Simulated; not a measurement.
# Cl_i in Li₂CdCl₄ by PBEsol and r²SCAN

A Cl interstitial, placed in a void with 7 neighbours (Cl_i) in Li₂CdCl₄ (Imma), in a supercell of 56 atoms, run with PBEsol and with r²SCAN, both on PBEsol geometries, the first with 2 × 2 × 2 k-points, the second with 1 × 1 × 1 k-points. Chemical potentials are those of the pure elements in each functional. For Cl this is the Cl-rich limit, where the defect costs the least; other conditions shift all charge states alike. Each panel has its own valence edge at zero. The table lists the levels that lie inside the gap in both.

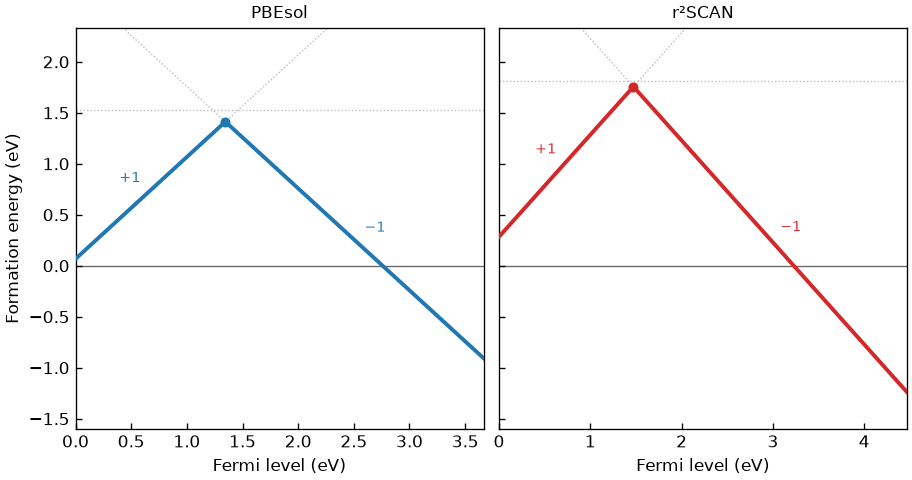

```
level above the valence edge (eV)  PBEsol  r²SCAN
                         ε(+1/−1)    1.35    1.47
                              gap    3.66    4.47
```

The gap opens from 3.66 eV in PBEsol to 4.47 eV in r²SCAN. Through the gap the lowest state goes +1 → −1 in both. ε(+1/−1) moves up by 0.13 eV, counted from each one's valence edge. The k-points differ too, so differences of a tenth of an eV needn't come from the functional. Charge states from +1 to −1 were run. Only this site was run; in some charge states another one may be lower. Where a line runs below zero the crystal would take up the defect until the Fermi level has moved. Dotted lines continue the other charge states. The host's structure is taken as given; whether Li₂CdCl₄ has it at room conditions isn't tested.

Unless a measurement is named, the values are calculated.

Wall times in the study that this comes from, which may hold more runs than are used here, all on 4 threads of Arm Neoverse N1, shared host:

| run | level | formula | atoms | charge | k-mesh | cutoff | runs | wall time |
| --- | --- | --- | --- | --- | --- | --- | --- | --- |
| relaxation of atoms | PBEsol | Li16Cd8Cl33 | 57 | -1 to +1 | 1×1×1 | 420 eV | 2 | 6.1 to 7.9 min each |
| relaxation of atoms | PBEsol, spin-polarised | Li16Cd8Cl33 | 57 | 0 | 1×1×1 | 420 eV | 1 | 17 min |
| relaxation of atoms | PBEsol | Li2CdCl4 | 56 | 0 | 1×1×1 | 420 eV | 1 | 38 s |
| SCF and bands | PBEsol | Li2CdCl4 | 14 | 0 | 5×5×5 | 420 eV | 2 | 39 to 42 s each |
| SCF, from a saved state | PBEsol | Li16Cd8Cl33 | 57 | -1 to +1 | 2×2×2 | 420 eV | 2 | 2.8 min each |
| SCF, from a saved state | PBEsol, spin-polarised | Li16Cd8Cl33 | 57 | 0 | 2×2×2 | 420 eV | 2 | 6.3 to 6.7 min each |
| SCF and fields at the nuclei, from a saved state | PBEsol, spin-polarised | Li16Cd8Cl33 | 57 | 0 | 2×2×2 | 420 eV | 1 | 5.8 min |
| SCF | PBEsol | Li2CdCl4 | 56 | 0 | 2×2×2 | 420 eV | 1 | 2.1 min |
| place-levels (post-processing) | PBEsol | Li16Cd8Cl33 | 57 | 0 | – | – | 1 | 0.55 s |
| SCF | r2SCAN | Li16Cd8Cl33 | 57 | -1 to +1 | 1×1×1 | 500 eV | 2 | 59 to 60 s each |
| SCF | r2SCAN, spin-polarised | Li16Cd8Cl33 | 57 | 0 | 1×1×1 | 500 eV | 1 | 3.3 min |
| SCF | r2SCAN | Li2CdCl4 | 56 | 0 | 1×1×1 | 500 eV | 1 | 54 s |
| SCF and bands | r2SCAN | Li2CdCl4 | 14 | 0 | 5×5×5 | 500 eV | 1 | 76 s |
| place-levels (post-processing) | r2SCAN | Li16Cd8Cl33 | 57 | 0 | – | – | 1 | 0.33 s |

Each time is that of one step. Some steps read the files of earlier runs, which need not all be listed here.
